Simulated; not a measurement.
# BSiH2 (doublet): wB97M-V, HSE06 over a scan of the distance Si1–H4, cc-pVDZ

Aim: run BSiH2 (doublet) with these functionals over a scan of the distance Si1–H4, and hold them against the top wave-function level at the same points.

Method: cc-pVDZ, all electrons in the functionals; program: unnamed code, Gaussian basis.

The runs, in order: wB97M-V, HSE06, at 1.210 Å; 1.350 Å; 1.501 Å; 1.656 Å; 1.833 Å; 2.027 Å; 2.371 Å; 2.834 Å; 3.279 Å; 4.112 Å; 5.184 Å.

19 further runs of the same task are left out: 1 for a mislabelled method, 11 that didn't finish, 7 set aside as unsound or not needed.

### Step 1. What is computed

The geometry derives from a PBE0/def2-TZVP stationary point (not a proven minimum). One bond is set to the value named and the two fragments are kept rigid.

4 atoms, charge 0, spin multiplicity 2.

Atoms are counted from 1 here; the program's logs count them from 0.

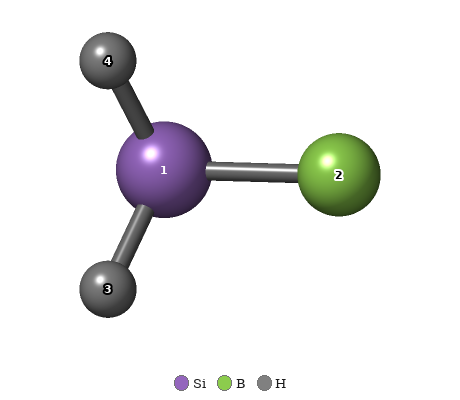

The geometry (silicon purple, boron green, hydrogen grey); atoms are numbered from 1 in the order of the file.

No dispersion term is added; wB97M-V holds VV10 nonlocal correlation. HSE06 is the plane-wave form.

The geometry shown and the zero of energy belong to the point 1.501 Å. The yardstick, RCCSDT(Q), and other wave-function levels (R restricted, U unrestricted, valence and pair active spaces) come from earlier runs.

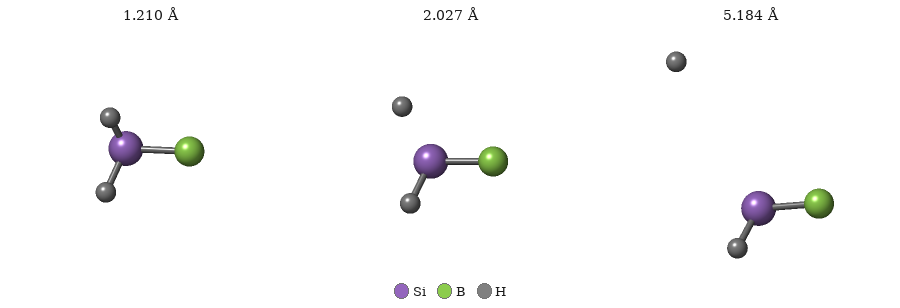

Three points of the scan; sticks are drawn by distance.

### Step 2. wB97M-V, 1.210 Å

Contents of in.yaml:

```yaml
crystal:
  periodic: [false, false, false]
  atoms:
    - {symbol: Si, position_ang: [-0.081207, 0.005762, 0.496223]}
    - {symbol: B, position_ang: [0.092267, 0.005761, -1.449921]}
    - {symbol: H, position_ang: [0.713568, -1.201076, 0.901641]}
    - {symbol: H, position_ang: [0.559558, 0.978740, 0.823078]}
basis:
  gaussian: {orbitals: cc-pVDZ}
magnetization: {spin_polarized: true, initial_magnetization: 1}
hamiltonian: {xc: {name: wB97M-V}}
output: {orbitals: {seedname: orbitals}}
```

Started as:

```console
> dft run in.yaml --threads 1 --pin off --events-out ev --progress --plain --max-ram 2393MiB
```

The log of the run (excerpt; [...] marks lines left out):

```text
Functional definition: wB97M-V
  name "wB97M-V"
  cite "Mardirossian & Head-Gordon, J. Chem. Phys. 144, 214110 (2016) doi:10.1063/1.4952647"
  cite "Becke, J. Chem. Phys. 107, 8554 (1997) doi:10.1063/1.475007"
  cite "Vydrov & Van Voorhis, J. Chem. Phys. 133, 244103 (2010) doi:10.1063/1.3521275"
  # Of w^i u^j: cxij and so on, Table III.
[...]
  gx(w, u) = 1 - cx + cx01*u + cx10*w
  gss(w, u) = css00 + css04*u^4 + css10*w + css20*w^2 + css43*w^4*u^3
  gos(w, u) = cos00 + cos10*w + (cos20 + cos21*u)*w^2 + (cos60 + cos61*u)*w^6
[...]
      + integral(e_c_pw_mod_opposite_spin*gos(b97_w_opposite, b97_u_opposite)) + vv10(b, c)
402 factors; integrals over basis functions are off by at most 9.6e-4 eV
149 factors; integrals over basis functions are off by at most 3.3e-6 eV
[...]
mean field -8578.73947988 eV, -315.2628610071 hartree, gradient 1.1e-5 eV, S^2 0.757036; 4 other end points of the search recorded, 0 dependent functions left out
reference -8578.73951328 eV, -315.2628622344 hartree; 11, 10 occupied and 31, 32 virtual orbitals, 402 factors
Total energy: -8578.73951328 eV, -315.2628622344 hartree
```

It took 9 s on 1 thread of Arm Neoverse V1, shared host.

From the report: ⟨S²⟩ of the determinant 0.757 (pure doublet: 0.75).

### Step 3. wB97M-V, 1.350 Å

Contents of in.yaml:

```yaml
crystal:
  periodic: [false, false, false]
  atoms:
    - {symbol: Si, position_ang: [-0.083033, 0.002988, 0.495292]}
    - {symbol: B, position_ang: [0.090441, 0.002987, -1.450852]}
    - {symbol: H, position_ang: [0.711742, -1.203850, 0.900710]}
    - {symbol: H, position_ang: [0.631869, 1.088543, 0.859964]}
basis:
  gaussian: {orbitals: cc-pVDZ}
magnetization: {spin_polarized: true, initial_magnetization: 1}
hamiltonian: {xc: {name: wB97M-V}}
output: {forces: true, orbitals: {seedname: orbitals}}
```

The command is unchanged.

The log of the run:

```text
Functional definition: wB97M-V
  name "wB97M-V"
  cite "Mardirossian & Head-Gordon, J. Chem. Phys. 144, 214110 (2016) doi:10.1063/1.4952647"
  cite "Becke, J. Chem. Phys. 107, 8554 (1997) doi:10.1063/1.475007"
  cite "Vydrov & Van Voorhis, J. Chem. Phys. 133, 244103 (2010) doi:10.1063/1.3521275"
  # Of w^i u^j: cxij and so on, Table III.
  parameter omega = 0.3/bohr
  parameter cx = 0.15
  parameter cx01 = 1.007
  parameter cx10 = 0.259
  parameter css00 = 0.443
  parameter css04 = -1.437
  parameter css10 = -4.535
  parameter css20 = -3.390
  parameter css43 = 4.278
  parameter cos00 = 1.000
  parameter cos10 = 1.358
  parameter cos20 = 2.924
  parameter cos21 = -8.812
  parameter cos60 = -1.390
  parameter cos61 = 9.142
  parameter b = 6.0
  parameter c = 0.01
  gx(w, u) = 1 - cx + cx01*u + cx10*w
  gss(w, u) = css00 + css04*u^4 + css10*w + css20*w^2 + css43*w^4*u^3
  gos(w, u) = cos00 + cos10*w + (cos20 + cos21*u)*w^2 + (cos60 + cos61*u)*w^6
  exchange = spin_sum(e_x_unif_sr(omega)*gx(b97_w, b97_u_x)) + cx*exact_x_sr(omega) + exact_x_lr(omega)
  correlation = spin_sum(e_c_pw_mod_same_spin*gss(b97_w, b97_u_same))
      + integral(e_c_pw_mod_opposite_spin*gos(b97_w_opposite, b97_u_opposite)) + vv10(b, c)
402 factors; integrals over basis functions are off by at most 1.0e-3 eV
149 factors; integrals over basis functions are off by at most 5.1e-6 eV
mean field evaluation 1: about -8579.0236 eV, gradient 6.7e0 eV
mean field evaluation 2: about -8579.3569 eV, gradient 5.0e0 eV
mean field evaluation 4: about -8579.5914 eV, gradient 3.6e-1 eV
mean field evaluation 8: about -8579.6300 eV, gradient 7.1e-2 eV
mean field evaluation 16: about -8579.6305 eV, gradient 3.5e-3 eV
mean field evaluation 32: about -8579.6305 eV, gradient 2.3e-5 eV
mean field -8579.63051940 eV, -315.2956061055 hartree, gradient 2.3e-5 eV, S^2 0.757166; 4 other end points of the search recorded, 0 dependent functions left out
the calculation of the forces begins
reference -8579.63055278 eV, -315.2956073323 hartree; 11, 10 occupied and 31, 32 virtual orbitals, 402 factors
Total energy: -8579.63055278 eV, -315.2956073323 hartree
Atom 0 at    -0.083033     0.002988     0.495292 Å, force    -1.899828    -2.830224    -0.955848 eV/Å
Atom 1 at     0.090441     0.002987    -1.450852 Å, force    -0.017182    -0.035603    -0.090699 eV/Å
Atom 2 at     0.711742    -1.203850     0.900710 Å, force     0.020037    -0.094230     0.011143 eV/Å
Atom 3 at     0.631869     1.088543     0.859964 Å, force     1.896973     2.960056     1.035404 eV/Å
Dipole moment:    -0.054864     0.027544     0.075169 e Å
```

It took 10 s on 1 thread of Arm Neoverse V1, shared host.

From the report: ⟨S²⟩ of the determinant 0.757 (pure doublet: 0.75).

### Step 4. wB97M-V, 1.501 Å

Contents of in.yaml:

```yaml
crystal:
  periodic: [false, false, false]
  atoms:
    - {symbol: Si, position_ang: [-0.085001, 0.000000, 0.494288]}
    - {symbol: B, position_ang: [0.088473, -0.000001, -1.451856]}
    - {symbol: H, position_ang: [0.709774, -1.206838, 0.899706]}
    - {symbol: H, position_ang: [0.709775, 1.206839, 0.899704]}
basis:
  gaussian: {orbitals: cc-pVDZ}
magnetization: {spin_polarized: true, initial_magnetization: 1}
hamiltonian: {xc: {name: wB97M-V}}
output: {forces: true, orbitals: {seedname: orbitals}}
```

Launched as before.

The log of the run:

```text
Functional definition: wB97M-V
  name "wB97M-V"
  cite "Mardirossian & Head-Gordon, J. Chem. Phys. 144, 214110 (2016) doi:10.1063/1.4952647"
  cite "Becke, J. Chem. Phys. 107, 8554 (1997) doi:10.1063/1.475007"
  cite "Vydrov & Van Voorhis, J. Chem. Phys. 133, 244103 (2010) doi:10.1063/1.3521275"
  # Of w^i u^j: cxij and so on, Table III.
  parameter omega = 0.3/bohr
  parameter cx = 0.15
  parameter cx01 = 1.007
  parameter cx10 = 0.259
  parameter css00 = 0.443
  parameter css04 = -1.437
  parameter css10 = -4.535
  parameter css20 = -3.390
  parameter css43 = 4.278
  parameter cos00 = 1.000
  parameter cos10 = 1.358
  parameter cos20 = 2.924
  parameter cos21 = -8.812
  parameter cos60 = -1.390
  parameter cos61 = 9.142
  parameter b = 6.0
  parameter c = 0.01
  gx(w, u) = 1 - cx + cx01*u + cx10*w
  gss(w, u) = css00 + css04*u^4 + css10*w + css20*w^2 + css43*w^4*u^3
  gos(w, u) = cos00 + cos10*w + (cos20 + cos21*u)*w^2 + (cos60 + cos61*u)*w^6
  exchange = spin_sum(e_x_unif_sr(omega)*gx(b97_w, b97_u_x)) + cx*exact_x_sr(omega) + exact_x_lr(omega)
  correlation = spin_sum(e_c_pw_mod_same_spin*gss(b97_w, b97_u_same))
      + integral(e_c_pw_mod_opposite_spin*gos(b97_w_opposite, b97_u_opposite)) + vv10(b, c)
402 factors; integrals over basis functions are off by at most 9.7e-4 eV
149 factors; integrals over basis functions are off by at most 3.9e-6 eV
mean field evaluation 1: about -8579.3456 eV, gradient 6.1e0 eV
mean field evaluation 2: about -8579.6500 eV, gradient 4.5e0 eV
mean field evaluation 4: about -8579.8488 eV, gradient 3.3e-1 eV
mean field evaluation 8: about -8579.8858 eV, gradient 6.9e-2 eV
mean field evaluation 16: about -8579.8863 eV, gradient 3.4e-3 eV
mean field evaluation 32: about -8579.8670 eV, gradient 4.3e-1 eV
mean field -8579.88625409 eV, -315.3050041821 hartree, gradient 2.9e-5 eV, S^2 0.757289; 3 other end points of the search recorded, 0 dependent functions left out
the calculation of the forces begins
reference -8579.88628754 eV, -315.3050054115 hartree; 11, 10 occupied and 31, 32 virtual orbitals, 402 factors
Total energy: -8579.88628754 eV, -315.3050054115 hartree
Atom 0 at    -0.085001     0.000000     0.494288 Å, force    -0.141566     0.000000     0.088626 eV/Å
Atom 1 at     0.088473    -0.000001    -1.451856 Å, force     0.020579    -0.000000    -0.127856 eV/Å
Atom 2 at     0.709774    -1.206838     0.899706 Å, force     0.060494    -0.068436     0.019615 eV/Å
Atom 3 at     0.709775     1.206839     0.899704 Å, force     0.060494     0.068435     0.019615 eV/Å
Dipole moment:    -0.064232     0.000000     0.060266 e Å
```

It took 9 s on 1 thread of Arm Neoverse V1, shared host.

From the report: ⟨S²⟩ of the determinant 0.757 (pure doublet: 0.75).

### Step 5. wB97M-V, 1.656 Å

Contents of in.yaml:

```yaml
crystal:
  periodic: [false, false, false]
  atoms:
    - {symbol: Si, position_ang: [-0.087026, -0.003074, 0.493255]}
    - {symbol: B, position_ang: [0.086448, -0.003075, -1.452889]}
    - {symbol: H, position_ang: [0.707749, -1.209912, 0.898673]}
    - {symbol: H, position_ang: [0.789922, 1.328539, 0.940587]}
basis:
  gaussian: {orbitals: cc-pVDZ}
magnetization: {spin_polarized: true, initial_magnetization: 1}
hamiltonian: {xc: {name: wB97M-V}}
output: {orbitals: {seedname: orbitals}}
```

Launched as before.

The log of the run (excerpt; [...] marks lines left out):

```text
Functional definition: wB97M-V
  name "wB97M-V"
  cite "Mardirossian & Head-Gordon, J. Chem. Phys. 144, 214110 (2016) doi:10.1063/1.4952647"
  cite "Becke, J. Chem. Phys. 107, 8554 (1997) doi:10.1063/1.475007"
  cite "Vydrov & Van Voorhis, J. Chem. Phys. 133, 244103 (2010) doi:10.1063/1.3521275"
  # Of w^i u^j: cxij and so on, Table III.
[...]
  gx(w, u) = 1 - cx + cx01*u + cx10*w
[...]
403 factors; integrals over basis functions are off by at most 1.0e-3 eV
149 factors; integrals over basis functions are off by at most 4.4e-6 eV
[...]
mean field -8579.73501102 eV, -315.2994461017 hartree, gradient 2.0e-5 eV, S^2 0.757383; 4 other end points of the search recorded, 0 dependent functions left out
reference -8579.73504474 eV, -315.2994473408 hartree; 11, 10 occupied and 31, 32 virtual orbitals, 403 factors
Total energy: -8579.73504474 eV, -315.2994473408 hartree
```

It took 9 s on 1 thread of Arm Neoverse V1, shared host.

From the report: ⟨S²⟩ of the determinant 0.757 (pure doublet: 0.75).

From 1.501 Å: +14.6 kJ/mol.

### Step 6. wB97M-V, 1.833 Å

Contents of in.yaml:

```yaml
crystal:
  periodic: [false, false, false]
  atoms:
    - {symbol: Si, position_ang: [-0.089335, -0.006580, 0.492077]}
    - {symbol: B, position_ang: [0.084139, -0.006581, -1.454067]}
    - {symbol: H, position_ang: [0.705440, -1.213418, 0.897495]}
    - {symbol: H, position_ang: [0.881344, 1.467361, 0.987222]}
basis:
  gaussian: {orbitals: cc-pVDZ}
magnetization: {spin_polarized: true, initial_magnetization: 1}
hamiltonian: {xc: {name: wB97M-V}}
output: {forces: true, orbitals: {seedname: orbitals}}
```

Launched as before.

The log of the run:

```text
Functional definition: wB97M-V
  name "wB97M-V"
  cite "Mardirossian & Head-Gordon, J. Chem. Phys. 144, 214110 (2016) doi:10.1063/1.4952647"
  cite "Becke, J. Chem. Phys. 107, 8554 (1997) doi:10.1063/1.475007"
  cite "Vydrov & Van Voorhis, J. Chem. Phys. 133, 244103 (2010) doi:10.1063/1.3521275"
  # Of w^i u^j: cxij and so on, Table III.
  parameter omega = 0.3/bohr
  parameter cx = 0.15
  parameter cx01 = 1.007
  parameter cx10 = 0.259
  parameter css00 = 0.443
  parameter css04 = -1.437
  parameter css10 = -4.535
  parameter css20 = -3.390
  parameter css43 = 4.278
  parameter cos00 = 1.000
  parameter cos10 = 1.358
  parameter cos20 = 2.924
  parameter cos21 = -8.812
  parameter cos60 = -1.390
  parameter cos61 = 9.142
  parameter b = 6.0
  parameter c = 0.01
  gx(w, u) = 1 - cx + cx01*u + cx10*w
  gss(w, u) = css00 + css04*u^4 + css10*w + css20*w^2 + css43*w^4*u^3
  gos(w, u) = cos00 + cos10*w + (cos20 + cos21*u)*w^2 + (cos60 + cos61*u)*w^6
  exchange = spin_sum(e_x_unif_sr(omega)*gx(b97_w, b97_u_x)) + cx*exact_x_sr(omega) + exact_x_lr(omega)
  correlation = spin_sum(e_c_pw_mod_same_spin*gss(b97_w, b97_u_same))
      + integral(e_c_pw_mod_opposite_spin*gos(b97_w_opposite, b97_u_opposite)) + vv10(b, c)
403 factors; integrals over basis functions are off by at most 1.2e-3 eV
149 factors; integrals over basis functions are off by at most 5.0e-6 eV
mean field evaluation 1: about -8578.8401 eV, gradient 5.5e0 eV
mean field evaluation 2: about -8579.1148 eV, gradient 4.0e0 eV
mean field evaluation 4: about -8579.2803 eV, gradient 3.2e-1 eV
mean field evaluation 8: about -8579.3135 eV, gradient 7.2e-2 eV
mean field evaluation 16: about -8579.3140 eV, gradient 4.6e-3 eV
mean field evaluation 32: about -8579.3140 eV, gradient 5.5e-5 eV
mean field -8579.31400094 eV, -315.2839742668 hartree, gradient 2.0e-5 eV, S^2 0.757555; 4 other end points of the search recorded, 0 dependent functions left out
the calculation of the forces begins
reference -8579.31403497 eV, -315.2839755174 hartree; 11, 10 occupied and 31, 32 virtual orbitals, 403 factors
Total energy: -8579.31403497 eV, -315.2839755174 hartree
Atom 0 at    -0.089335    -0.006580     0.492077 Å, force     1.130064     2.233096     1.031892 eV/Å
Atom 1 at     0.084139    -0.006581    -1.454067 Å, force     0.105728     0.069281    -0.220408 eV/Å
Atom 2 at     0.705440    -1.213418     0.897495 Å, force     0.147372    -0.035745     0.028181 eV/Å
Atom 3 at     0.881344     1.467361     0.987222 Å, force    -1.383164    -2.266632    -0.839665 eV/Å
Dipole moment:    -0.093666    -0.074137     0.016465 e Å
```

Run time: 10 s. Hardware: 1 thread of Arm Neoverse V1, shared host.

From the report: ⟨S²⟩ of the determinant 0.758 (pure doublet: 0.75).

From 1.501 Å: +55.2 kJ/mol.

### Step 7. wB97M-V, 2.027 Å

Contents of in.yaml:

```yaml
crystal:
  periodic: [false, false, false]
  atoms:
    - {symbol: Si, position_ang: [-0.091866, -0.010424, 0.490786]}
    - {symbol: B, position_ang: [0.081608, -0.010425, -1.455358]}
    - {symbol: H, position_ang: [0.702909, -1.217262, 0.896204]}
    - {symbol: H, position_ang: [0.981547, 1.619516, 1.038335]}
basis:
  gaussian: {orbitals: cc-pVDZ}
magnetization: {spin_polarized: true, initial_magnetization: 1}
hamiltonian: {xc: {name: wB97M-V}}
output: {orbitals: {seedname: orbitals}}
```

Launched as before.

The log of the run (excerpt; [...] marks lines left out):

```text
Functional definition: wB97M-V
  name "wB97M-V"
  cite "Mardirossian & Head-Gordon, J. Chem. Phys. 144, 214110 (2016) doi:10.1063/1.4952647"
  cite "Becke, J. Chem. Phys. 107, 8554 (1997) doi:10.1063/1.475007"
  cite "Vydrov & Van Voorhis, J. Chem. Phys. 133, 244103 (2010) doi:10.1063/1.3521275"
  # Of w^i u^j: cxij and so on, Table III.
[...]
  gx(w, u) = 1 - cx + cx01*u + cx10*w
[...]
402 factors; integrals over basis functions are off by at most 1.3e-3 eV
149 factors; integrals over basis functions are off by at most 1.7e-5 eV
[...]
mean field -8578.73739690 eV, -315.2627844589 hartree, gradient 2.0e-5 eV, S^2 0.758950; 6 other end points of the search recorded, 0 dependent functions left out
reference -8578.73743114 eV, -315.2627857172 hartree; 11, 10 occupied and 31, 32 virtual orbitals, 402 factors
Total energy: -8578.73743114 eV, -315.2627857172 hartree
```

Wall time 11 s (1 thread of Arm Neoverse V1, shared host).

From the report: ⟨S²⟩ of the determinant 0.759 (pure doublet: 0.75).

From 1.501 Å: +110.8 kJ/mol.

(Continued in part 2 of 3.)
